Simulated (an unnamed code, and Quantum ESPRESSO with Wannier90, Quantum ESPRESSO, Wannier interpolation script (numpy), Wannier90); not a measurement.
**FeNi3: Hall conductivities by two programs**

The same cell of FeNi3 goes through two programs. Which numbers are robust?

Calculated with the unnamed code, and Quantum ESPRESSO with Wannier90; PBE, plane waves, spinors with spin–orbit coupling; Wannier interpolation.

**1. The starting structure**

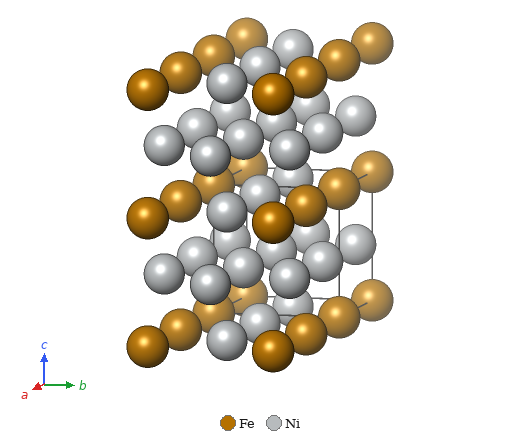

Start, viewed slightly off an axis; iron orange, nickel light grey. 3×1×2 cells are drawn. Some periodic images of atoms are drawn too.

The cell is taken from the Crystallography Open Database. 

**2. The state with spin–orbit coupling, the unnamed code**

Anomalous and spin Hall currents need spin–orbit coupling here, so the states are spinors from the start. The run fixes the density and the energy scale for the windows of the Wannier step. With the coupling on, the direction of the moments lowers the symmetry and decides which components may be finite. A path through the zone is solved too, as a test for the model.

Starting order: parallel moments, majority spin along (0.58, 0.58, 0.58).

The input, input.yaml:

```yaml
crystal:
  lattice:
    - [3.545, 0.0, 0.0]
    - [0.0, 3.545, 0.0]
    - [0.0, 0.0, 3.545]
  atoms:
    - { symbol: Fe, position: [0.0, 0.0, 0.0], spin: 2.8, spin_axis: [0.57735027, 0.57735027, 0.57735027] }
    - { symbol: Ni, position: [0.0, 0.5, 0.5], spin: 0.8, spin_axis: [0.57735027, 0.57735027, 0.57735027] }
    - { symbol: Ni, position: [0.5, 0.0, 0.5], spin: 0.8, spin_axis: [0.57735027, 0.57735027, 0.57735027] }
    - { symbol: Ni, position: [0.5, 0.5, 0.0], spin: 0.8, spin_axis: [0.57735027, 0.57735027, 0.57735027] }
kpoints:
  mp_grid: { grid: [6, 6, 6] }
  band_path:
    path:
      - [0.0, 0.0, 0.0]
      - [0.0, 0.5, 0.0]
      - [0.5, 0.5, 0.0]
      - [0.0, 0.0, 0.0]
      - [0.5, 0.5, 0.5]
      - [0.0, 0.5, 0.0]
    npoints: 15
scf:
  occupations: { method: fermi_dirac, width: 0.05 }
  n_extra_bands: 36
  max_iter: 120
hamiltonian:
  xc: pbe
  pseudopotentials: { kind: nc_fr }
magnetization:
  noncollinear: true
  spin_orbit: true
basis:
  ecutwfc: 1070.0
output:
  write_bands: true
  eigenvalues: true
checkpoint:
  write: ck
```

On the command line:

```
> dft run input.yaml --threads 8 --pin off --max-ram 16384MiB --backend cpu --events-out ev --progress --plain --runs-dir out
```

Numbers of over 12 decimals in the logs are rounded to 6 here.

The log of the run:

```text
Warning: basis.ecutwfc = 1070 eV is below the records' recommended 1333.357926 eV, and the density's cutoff is lower with it unless basis.ecutrho_ratio is high enough to keep the records' density cutoff: compare with a run at a higher cutoff
scf.n_extra_bands = 36 over 70 filled bands (N_el = 70.0): the run solves 106 bands
Engine: dft, aarch64-unknown-linux-gnu
Pseudopotentials: kind: nc_fr
[...]
k-point 0: bands = [... 66 lower, 18.8872, 18.9169, 18.9426, 19.6928, 19.6928, 19.9327, 19.9525, 19.9724, ... 32 higher]
  k-point 1: bands = [... 66 lower, 18.2574, 18.5037, 18.9168, 19.1495, 19.2199, 19.3777, 19.4106, 19.5935, ... 32 higher]
  k-point 2: bands = [... 66 lower, 17.7812, 17.8937, 18.0305, 18.2283, 18.8432, 18.8858, 18.9181, 19.3996, ... 32 higher]
  k-point 31: bands = [... 66 lower, 17.9998, 18.0015, 18.0131, 18.0134, 18.0134, 18.1507, 18.6785, 18.7002, ... 32 higher]
[key lines of the parts left out:]
SCF converged after 16 iterations
Magnetization: |M| = 4.9353 μB,  M = (+2.8494, +2.8494, +2.8494) μB
Free energy (F): -17105.871971 eV
Fermi energy:    18.602257 eV
```

Wall time 1.8 min (8 threads of Arm Neoverse N1, shared host); peak memory 2.5 GiB.

Read from the output:

```
Fermi energy  : 18.60 eV
magnetization : 4.935 μB
```

The run ends ferromagnetic, in the typed pattern.

The cutoff lies under the one recommended for these potentials, to save time; total energies need not be converged at it.

**3. Wannier functions**

The dense sums are done on a tight-binding model made from this coarse mesh. The frozen window covers the Fermi energy, where the model has to be best; the outer window reaches high to give the trial orbitals states to project on.

Trial orbitals: Fe 4s, Fe 4p, Fe 3d, Ni 4s, Ni 4p and Ni 3d (72 spinor functions). The windows are counted from the Fermi energy of the run before: outer to 48.0 eV above it, frozen to 3.0 eV.

input.yaml, the sections that differ from step 2:

```yaml
kpoints:
  mp_grid: { grid: [6, 6, 6] }
checkpoint:
  read: ck
  post_process_only: true
output:
  wannier:
    kmesh: [4, 4, 4]
    projections:
      - { species: Fe, l: s, shell: 4 }
      - { species: Fe, l: p, shell: 4 }
      - { species: Fe, l: d, shell: 3 }
      - { species: Ni, l: s, shell: 4 }
      - { species: Ni, l: p, shell: 4 }
      - { species: Ni, l: d, shell: 3 }
    seedname: w
    disentanglement:
      window: [9.29, 66.6]
      frozen_window: [9.29, 21.6]
      conv_tol: 1.0e-07
      mix: 1.0
    minimise: true
    conv_tol: 1.0e-05
    max_iter: 1500
    write_tb: true
    ahc: { kmesh: [12, 12, 12], sigma_tolerance_s_per_cm: 25.0 }
# crystal, scf, hamiltonian, magnetization, basis: as in step 2
```

The log of the run:

```text
[...]
Fe: the file doesn't list 4p, so it is added from the neutral free atom
Ni: the file doesn't list 4p, so it is added from the neutral free atom
[...]
Crystal: 4 atoms, lattice volume = 44.550 Å³
Basis set: ecut = 1070 eV, 3575 PW (Γ)
Bands: 106, of which v1, the nominal top of the filled ones, is band 70 counted from 1 (69 counted from 0)
Symmetry: 6 space group operations + 6 with time reversal
[...]
WARN: <dir> 3744 periodic images of 3480 elements of H(R) lie 4.88e-4 to 1.95e-3 Å beyond their element's nearest image, near the 9.77e-4 Å window within which an element is shared among its images; whether they share it moves the interpolated H(k) by 5.1e-2 eV (Frobenius norm, root mean square over the Brillouin zone); at the model's own mesh points H(k) does not change
[key lines of the parts left out:]
Magnetization: |M| = 4.9353 μB,  M = (+2.8494, +2.8494, +2.8494) μB
Free energy (F): -17105.871971 eV
Fermi energy:    18.602257 eV
```

Elapsed: 9.2 min, on 8 threads; peak memory 4.3 GiB.

Read from the output:

```yaml
gauge_invariant_spread: 38.96 Å²
total_spread: 49.71 Å²
line_searches_of_the_spread: 74
subspace_iterations: 46
mean_miss_of_frozen_states_between_mesh_points: 0.007213 eV
```

The run warns that some states missed the solver's threshold; the test on the path below shows whether that reached the model.

**4. Sums over the zone**

Now the model is summed over the zone. Several meshes show the convergence; the finer ones use the symmetry of the state to skip equivalent points.

A script picks the subspace from the projections, lowers the spread by a short descent, and takes spin and orbital operators from the orthonormalised projections. Pairs of states closer than 0.02 eV are damped in the spin and orbital sums (the key broadening serves the optics alone). Meshes are rounded to multiples of the Wannier mesh, and the results are averaged over the point group, which imposes its zeros and equalities. The tops of the windows are set anew from the energies on the Wannier mesh. Vectors are given as (σ_yz, σ_zx, σ_xy). The axis is that of the majority spin, which the programs print as a positive magnetization (up less down electrons); the magnetic moment of electrons points against their spin, so papers that count along it give the other sign.

The input, berry.in:

```
seed = w
model = projections
fermi_energy = 18.60226
temperature = 300
threads = 8
electrons = 38
moments = 1.639 1.639 1.639  0.408 0.408 0.408  0.408 0.408 0.408  0.408 0.408 0.408
meshes = 24 24 24  48 48 48  72 72 72
reduce_mesh = true
outer_window = 9.29 66.21
frozen_window = 9.29 21.60
subspace_iterations = 15
spread_steps = 150
start = atomic
broadening = 0.2
plane = -0.5 -0.5 -0.0  1 0 0  0 1 0
plane_points = 61
node_window = 0.2
node_mesh = 10
tight_binding_limit = true
bands_file = bands.tsv
path = 0 0 0  0 0.5 0  0.5 0.5 0  0 0 0  0.5 0.5 0.5  0 0.5 0
check_window = 1.5
```

On the command line:

```
> python berry.py berry.in
```

The log of the run:

```text
Wannier interpolation of Berry-phase quantities

 bands 168, functions 72, k-points 64 (4 4 4), neighbours 6
 states in the outer window: 113 to 135; frozen: 44 to 48
 subspace: Omega_I = 39.0153 A^2 after 15 iterations; least singular value of the projections 7.59e-02; spread descent 17 steps; share on the trial orbitals 0.9904
 total spread 63.7626 A^2
   n      centre (A)                     spread (A^2)
   1    0.0000    0.0000    0.0000     1.3757
   2    0.0000    0.0000    0.0000     1.3929
   3    0.0000    0.0000    0.0000     1.5463
   4    0.0000    0.0000    0.0000     1.5803
   5    0.0000    0.0000    0.0000     1.5463
   6    0.0000    0.0000    0.0000     1.5803
[...]
sums are averaged over 12 operations of the point group (6 with time reversal)
 Fermi level of the model for 38 electrons at 300 K: 18.6122 eV (+10 meV from the typed one)

 bands on the path within 1.5 eV of the Fermi level: miss against the run's own, r.m.s. 6.3 meV, largest 49 meV (2679 levels)
 model ready after 71 s

 anomalous Hall conductivity at the Fermi level (S/cm)
   mesh            T = 0: yz          zx          xy    |  T: yz          zx          xy       seconds   points summed
   24   24   24         36.8        36.8        36.8  |        59.2        59.2        59.2      56.4     13824
   48   48   48         26.8        26.8        26.8  |       352.1       352.1       352.1      49.9     12096
   72   72   72         28.8        28.8        28.8  |       161.7       161.7       161.7     186.2     37120
 mesh 24 24 24: spin Hall z:xy x:yz y:zx    1027.9    1027.9    1027.9; orbital    1324.1    1324.1    1324.1; Nernst  -0.463  -0.463  -0.463
 mesh 48 48 48: spin Hall z:xy x:yz y:zx    1183.0    1183.0    1183.0; orbital    1331.9    1331.9    1331.9; Nernst  -0.412  -0.412  -0.412
 mesh 72 72 72: spin Hall z:xy x:yz y:zx    1145.6    1145.6    1145.6; orbital    1333.3    1333.3    1333.3; Nernst  -1.303  -1.303  -1.303
 without the off-diagonal position elements, mesh 48 48 48, at T:       354.5       354.5       354.5
 largest part removed by the averaging on the shifted mesh 24 24 24 (noise of model and mesh): ahc 3, shc 181, ohc 17

 at the Fermi level, T = 300 K: states below 38.000, density of states 3.408 /eV a cell
 anomalous Nernst conductivity yz zx xy (A/(m K)):    -1.303    -1.303    -1.303
 plasma energies xx yy zz (eV):    5.623    5.623    5.623
 spin moment of the model (muB):    2.862    2.862    2.862
 orbital moment about the atoms (muB):   0.1131   0.1131   0.1131
 spin Hall conductivity ((hbar/e) S/cm); rows current, columns field
   x         0.0     -450.7      450.7
           487.0        3.5     1145.6
          -487.0    -1145.6       -3.5
   y        -3.5     -487.0    -1145.6
           450.7        0.0     -450.7
          1145.6      487.0        3.5
   z         3.5     1145.6      487.0
         -1145.6       -3.5     -487.0
          -450.7      450.7        0.0
 orbital (atom-centred) Hall conductivity ((hbar/e) S/cm); rows current, columns field
   x         0.0        0.1       -0.1
            32.9       -8.7     1333.3
           -32.9    -1333.3        8.7
   y         8.7      -32.9    -1333.3
            -0.1        0.0        0.1
          1333.3       32.9       -8.7
   z        -8.7     1333.3       32.9
         -1333.3        8.7      -32.9
             0.1       -0.1        0.0
[...]
curvature map on 61 x 61 points: largest |Omega| x y z (A^2)      846.6      846.6       71.6

 touching points of neighbouring bands within 0.2 eV: 19 found (76 s; the search isn't exhaustive)
    k (fractional)              lower band  E-EF (eV)  Chern number
  -0.4875  -0.4875  -0.4875       41       0.088       +1
   0.0746   0.0746  -0.0335       35      -0.006 line or unresolved
   0.0746  -0.0336   0.0746       35      -0.006 line or unresolved
  -0.0336   0.0746   0.0746       35      -0.006 line or unresolved
  -0.4314   0.4999  -0.2606       38      -0.098 line or unresolved
   0.4999  -0.4314  -0.2606       38      -0.098 line or unresolved
   0.4651   0.3917  -0.4661       38       0.021 line or unresolved
   0.3917   0.4651  -0.4661       38       0.021 line or unresolved
  -0.4661   0.4651   0.3917       38       0.021 line or unresolved
   0.4651  -0.4661   0.3917       38       0.021 line or unresolved
  -0.4660   0.3917   0.4651       38       0.021 line or unresolved
   0.3917  -0.4660   0.4651       38       0.021 line or unresolved
  -0.2606  -0.4314   0.4999       38      -0.098 line or unresolved
  -0.4314  -0.2606   0.4999       38      -0.098 line or unresolved
   0.4999  -0.2606  -0.4314       38      -0.098 line or unresolved
  -0.2606   0.4999  -0.4314       38      -0.098 line or unresolved
  -0.4775  -0.4775   0.3947       38      -0.048 line or unresolved
   0.3947  -0.4775  -0.4775       38      -0.048 line or unresolved
  -0.4775   0.3947  -0.4775       38      -0.048 line or unresolved

 done after 516 s
```

It took 8.6 min on 8 threads; peak memory 0.96 GiB; 49 min of CPU time.

The model follows the run's bands within 1.5 eV of the Fermi energy to 6.3 meV r.m.s. and 49 meV at worst, inside the 50 and 400 meV that were set as limits.

On the meshes from coarse to fine the Hall conductivity along the spin axis at 300 K reads 103, 610 and 280 S/cm. The last step changes it by about 118 %, so the sum is not converged.

T = 300 K, mesh [72, 72, 72]. Table of anomalous Hall conductivity, yz = zx = xy by shift of the Fermi energy, zero at the neutral filling:

```csv
shift of the Fermi energy (eV),"anomalous Hall conductivity, yz = zx = xy (S/cm)"
-1.4,-178
-1.2,-504
-1.0,-1746
-0.8,-373
-0.6,-388
-0.4,-234
-0.2,-80.1
0.0,162
0.2,117
0.4,-477
0.6,-66.4
0.8,4168
1.0,112
1.2,377
1.4,215
```

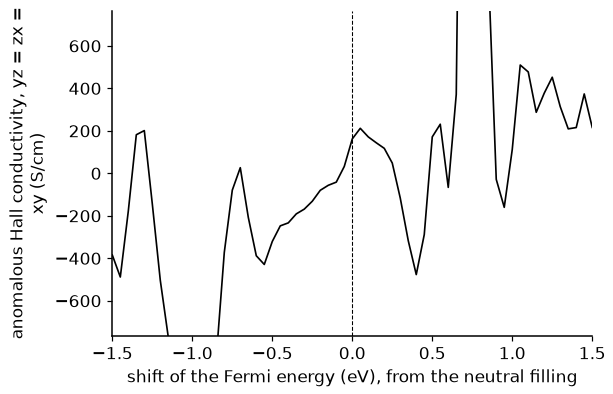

Anomalous Hall conductivity, yz = zx = xy, plotted against shift of the Fermi energy.

**5. SCF on spinors, Quantum ESPRESSO**

The second program starts from the same cell and the same pattern of moments (typed as fractions of the valence charge, somewhat larger).

Starting order: parallel moments, majority spin along (0.58, 0.58, 0.58).

The input, scf.in:

```
&control
  calculation = 'scf', prefix = 'w', outdir = './tmp', pseudo_dir = './pseudo'
/
&system
  ibrav = 0, nat = 4, ntyp = 2
  ecutwfc = 83
  occupations = 'smearing', smearing = 'fd', degauss = 0.003675
  nbnd = 107
  noncolin = .true., lspinorb = .true.
  starting_magnetization(1) = 0.262, angle1(1) = 54.7356, angle2(1) = 45.0000
  starting_magnetization(2) = 0.067, angle1(2) = 54.7356, angle2(2) = 45.0000
/
&electrons
  conv_thr = 1e-09, mixing_beta = 0.4, mixing_mode = 'plain', electron_maxstep = 100
/
CELL_PARAMETERS angstrom
 3.54500000 0.00000000 0.00000000
 0.00000000 3.54500000 0.00000000
 0.00000000 0.00000000 3.54500000
ATOMIC_SPECIES
 Fe 1.0 Fe.upf
 Ni 1.0 Ni.upf
ATOMIC_POSITIONS crystal
 Fe 0.00000000 0.00000000 0.00000000
 Ni 0.00000000 0.50000000 0.50000000
 Ni 0.50000000 0.00000000 0.50000000
 Ni 0.50000000 0.50000000 0.00000000
K_POINTS automatic
 6 6 6 0 0 0
```

On the command line:

```
> OMP_NUM_THREADS=1 mpirun -n 8 pw.x -nk 8 -in scf.in > scf.out
```

The log of the run:

```text
[excerpt: banner, timings and solver notes left out]
Program PWSCF v.7.5 starts
     bravais-lattice index     =            0
     lattice parameter (alat)  =       6.6991  a.u.
     unit-cell volume          =     300.6390 (a.u.)^3
     number of atoms/cell      =            4
     number of atomic types    =            2
     number of electrons       =        70.00
     number of Kohn-Sham states=          107
[...]
Called by *egterg:
     Called by h_psi:
     General routines
     Parallel routines
=------------------------------------------------------------------------------=
   JOB DONE.
=------------------------------------------------------------------------------=
=------------------------------------------------------------------------------=
   JOB DONE.
=------------------------------------------------------------------------------=
[key lines of the parts left out:]
total magnetization       =     2.85     2.85     2.85 Bohr mag/cell
!    total energy              =   -1257.27693113 Ry
the Fermi energy is    18.6023 ev
convergence has been achieved in  13 iterations
```

Hardware: 8 MPI ranks.

Read from the output:

| Item | Value |
| --- | --- |
| Fermi energy | 18.60 eV |
| magnetization | 2.85, 2.85, 2.85 μB |
| absolute magnetization | 5.49 μB |

The run ends ferromagnetic, in the typed pattern.

**6. States on the Wannier mesh**

This interface needs every point of a uniform mesh, without symmetry, and many empty states for the outer window.

The input, nscf.in:

```
&control
  calculation = 'nscf', prefix = 'w', outdir = './tmp', pseudo_dir = './pseudo', verbosity = 'low'
/
&system
  ibrav = 0, nat = 4, ntyp = 2
  ecutwfc = 83
  occupations = 'smearing', smearing = 'fd', degauss = 0.003675
  nbnd = 178
  noncolin = .true., lspinorb = .true.
  starting_magnetization(1) = 0.262, angle1(1) = 54.7356, angle2(1) = 45.0000
  starting_magnetization(2) = 0.067, angle1(2) = 54.7356, angle2(2) = 45.0000
  nosym = .true., noinv = .true.
/
&electrons
  conv_thr = 1e-09, mixing_beta = 0.4, mixing_mode = 'plain', electron_maxstep = 100, diago_full_acc = .true.
/
CELL_PARAMETERS angstrom
 3.54500000 0.00000000 0.00000000
 0.00000000 3.54500000 0.00000000
 0.00000000 0.00000000 3.54500000
ATOMIC_SPECIES
 Fe 1.0 Fe.upf
 Ni 1.0 Ni.upf
ATOMIC_POSITIONS crystal
 Fe 0.00000000 0.00000000 0.00000000
 Ni 0.00000000 0.50000000 0.50000000
 Ni 0.50000000 0.00000000 0.50000000
 Ni 0.50000000 0.50000000 0.00000000
K_POINTS crystal
64
 0.0000000000 0.0000000000 0.0000000000 0.01562500
 0.0000000000 0.0000000000 0.2500000000 0.01562500
 0.0000000000 0.0000000000 0.5000000000 0.01562500
 ... (the rest of the uniform mesh)
```

On the command line:

```
> OMP_NUM_THREADS=1 mpirun -n 8 pw.x -nk 8 -in nscf.in > nscf.out
```

The log of the run:

```text
[excerpt: banner, timings and solver notes left out]
[banner, memory and clock lines left out]
     bravais-lattice index     =            0
     lattice parameter (alat)  =       6.6991  a.u.
     unit-cell volume          =     300.6390 (a.u.)^3
     number of atoms/cell      =            4
     number of atomic types    =            2
     number of electrons       =        70.00
     number of Kohn-Sham states=          178
     kinetic-energy cutoff     =      83.0000  Ry
     charge density cutoff     =     332.0000  Ry
[...]
61.0119  61.0125  61.6058  62.0595  64.7660  64.7721  64.8416  65.0191
    65.3940  65.4259  65.6481  65.7164  66.3146  66.6547  66.7292  66.7481
    66.8843  66.9329  68.8532  68.8577  69.1100  69.1165  69.2227  69.2247
    70.1277  70.2126  70.3958  70.4873  73.0044  73.0400  73.0401  73.2142
    73.2154  73.3657
     the Fermi energy is    18.6046 ev
     (compare with:    18.6023 eV, computed in scf)
     XML data file, pseudopotentials, collected wavefunctions
```

**7. The interface to Wannier90**

Overlaps between neighbouring points give spreads and the position operator; the spin matrices serve the spin current.

The input, pw2wan.in:

```
&inputpp
  outdir = './tmp', prefix = 'w', seedname = 'w'
  write_mmn = .true., write_amn = .true., write_spn = .true., spn_formatted = .true.
/
```

On the command line:

```
> OMP_NUM_THREADS=1 mpirun -n 8 pw2wannier90.x -in pw2wan.in > pw2wannier90.out
```

The log of the run:

```text
[excerpt: banner, timings and solver notes left out]
[banner, memory and clock lines left out]
     Reading nscf_save data
     ./tmp/w.save/
     IMPORTANT: XC functional enforced from input :
     Exchange-correlation= PBE
                           (   1   4   3   4   0   0   0)
     Any further DFT definition will be discarded
     Please, verify this is what you really want
     Reading collected, re-writing distributed wavefunctions
      Spin CASE ( non-collinear )
  Wannier mode is: standalone
  -----------------
  *** Reading nnkp
  -----------------
[...]
0.000000    0.000000    0.000000  1  1  1    1.000000
[... cut ...]
  *** Compute  A projections
  Number of local k points =       64
  AMN calculated
  ---------------
  *** Compute  M
  ---------------
  Number of local k points =       64
  MMN calculated
  ------------------
  *** Compute  Spin
  ------------------
  Number of local k points =       64
  SPIN calculated
  *** Orbital terms are not computed
  *** SHC terms are not computed
  ----------------
  *** Write bands
  ----------------
  *** Plot info is not printed
  *** Parity info is not printed
  ------------
  *** Stop pp
  ------------
     Internal routines:
     Internal routines:
```

Hardware: 8 MPI ranks.

(Continued in part 2 of 2.)

[Logs and program files are shortened in this print: banners, set-up blocks, solver, clock and traceback lines can be left out without a mark of their own.]

[Logs are printed without paths, hosts, clocks, repeated set-up lines and the standing remarks that a program may print on its own settings, such as how far it seeks lower states.]

[Hosts, paths, dates, database ids (printed as entryN), source tags and the programs' standing remarks are cut or masked in the printed files.]

[Where a cell is said to come from a database of computed structures, the database is the Materials Project.]

[Lattice constants of own cells that a recipe calls measured were typed without a cited source.]
